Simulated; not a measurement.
# CH$_{2}$BS (charge −1): single-point calculation

CH$_{2}$BS, charge −1, computed with RKS PBE-D4/def2-TZVPPD.

The geometry comes from this level: PBE0-D4/def2-TZVPD.

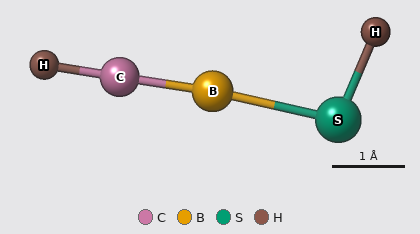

Figure 1. The structure (ball-and-stick view, seen on its broad side).

Summary:

- outcome: converged
- total energy: −12574.2706 eV
- mean-field energy: −12574.1666 eV
- dispersion energy: −0.1040 eV
- SCF solution under orbital rotations: stable
- hardware: 2 threads of Arm Neoverse V2, 23 GiB of memory available, shared host
- wall time: 1.1 s (CPU time 2.1 s)
- peak memory: 0.14 GiB

Input:
```yaml
crystal:
  periodic: [false, false, false]
  atoms:
    - {symbol: C, position_ang: [-1.341835, -0.326226, -0.021693]}
    - {symbol: B, position_ang: [-0.034623, -0.192622, 0.092637]}
    - {symbol: S, position_ang: [1.760093, -0.123694, 0.307528]}
    - {symbol: H, position_ang: [-2.403004, -0.428109, -0.117818]}
    - {symbol: H, position_ang: [2.019367, 1.070650, -0.260654]}
basis:
  gaussian: {orbitals: "def2-TZVPPD.json"}
total_charge: -1
hamiltonian: {xc: pbe, dispersion: d4}
```

Run as:
```bash
dft run in.yaml --threads 2 --pin off --events-out ev --progress --plain --max-ram 4352MiB
```

Log:
```
Functional definition: PBE
  name "PBE"
  cite "Perdew, Burke & Ernzerhof, Phys. Rev. Lett. 77, 3865 (1996) doi:10.1103/PhysRevLett.77.3865"
  parent pbe
  parameter kappa = 0.804
  parameter beta = 0.06672455060314922
  exchange = pbe_x(kappa = kappa, mu = beta*pi^2/3)
  correlation = pbe_c(beta = beta)
775 factors; their error is unknown
mean field evaluation 1: about -12563.8593 eV, gradient 6.2e1 eV
mean field evaluation 2: about -12447.8003 eV, gradient 1.5e2 eV
mean field evaluation 4: about -12570.9128 eV, gradient 3.3e1 eV
mean field evaluation 8: about -12574.1826 eV, gradient 2.1e-1 eV
mean field evaluation 16: about -12574.1665 eV, gradient 8.7e-5 eV
mean field -12574.16651064 eV, -462.0920961897 hartree, gradient 2.8e-5 eV, S^2 0.000000; 0 other end points of the search recorded, 0 dependent functions left out
reference -12574.16656191 eV, -462.0920980739 hartree; 15, 15 occupied and 144, 144 virtual orbitals, 775 factors
Total energy: -12574.27059843 eV, -462.0959213456 hartree
```
